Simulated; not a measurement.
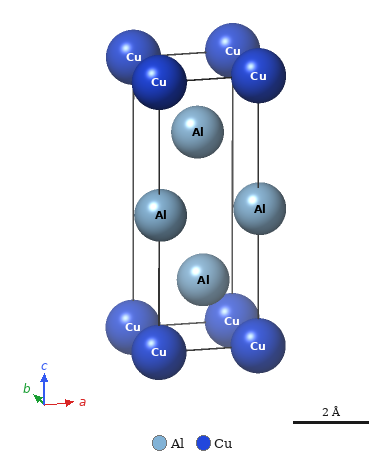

A spheres-only rendering, viewed slightly off an axis. Lines trace the edges of the unit cell. Cell: a = 2.785 Å, b = 2.762 Å, c = 7.552 Å, α = 90.32°, β = 90.28°, γ = 88.76°.

- It has the composition Al₃Cu.
- There is no symmetry operation other than the lattice translations (P1).
- Cell content 3 Al, 1 Cu; Z = 1.

The model was built from a structure listed in the Materials Project. The cell was then strained or its atoms displaced on purpose. A calculation with the program used it as input.

At this level of theory the run's own cell isn't at rest (forces up to 1.2 eV/Å), so its distances can differ from those at equilibrium, the more so the softer the solid.

Run time: the r2SCAN single point behind this (4 atoms in its input) took 61 s of wall time on one thread of AMD EPYC 9R45 (Zen 5), with a peak memory of 1.5 GiB. The host was shared, so the time is rough. The program was a development build.
